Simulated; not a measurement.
# The crystal structure of Al₂O₃

Al₂O₃, orthorhombic, space group Cmcm (No. 63), a = 2.663 Å, b = 8.873 Å and c = 6.930 Å. This is the relaxed structure, by PBEsol.

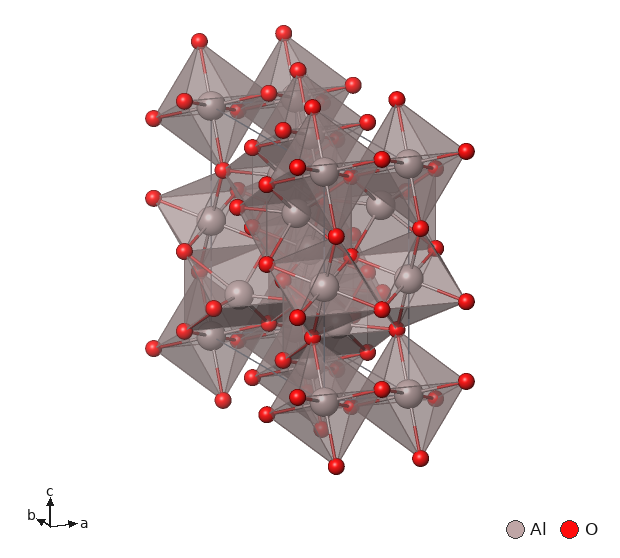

The Al atoms sit inside the shaded polyhedra. Thin lines mark the conventional cell. Atoms beyond the cell are drawn where they complete the neighbours of those inside.

Of the 8 Al atoms in the cell, 4 have six O neighbours, 1.87–1.97 Å away, at the corners of an octahedron. The other 4 have six O neighbours, two at 1.87 Å and four at 2.05 Å, at the corners of a distorted trigonal prism. Each O is bound to four Al. Taken together, the bonds run through the whole crystal in three dimensions.

The conventional cell holds 4 formula units in 163.7 Å³, which makes a density of 4.14 g/cm³. Al₂O₃ normally takes another structure (R3̄c).

Cost of the run (cell relaxation, PBEsol, Al2O3, 10 atoms, k-mesh 8×8×4, cutoff 600 eV): 8.9 s of wall time on 4 threads of Arm Neoverse V1, shared host.
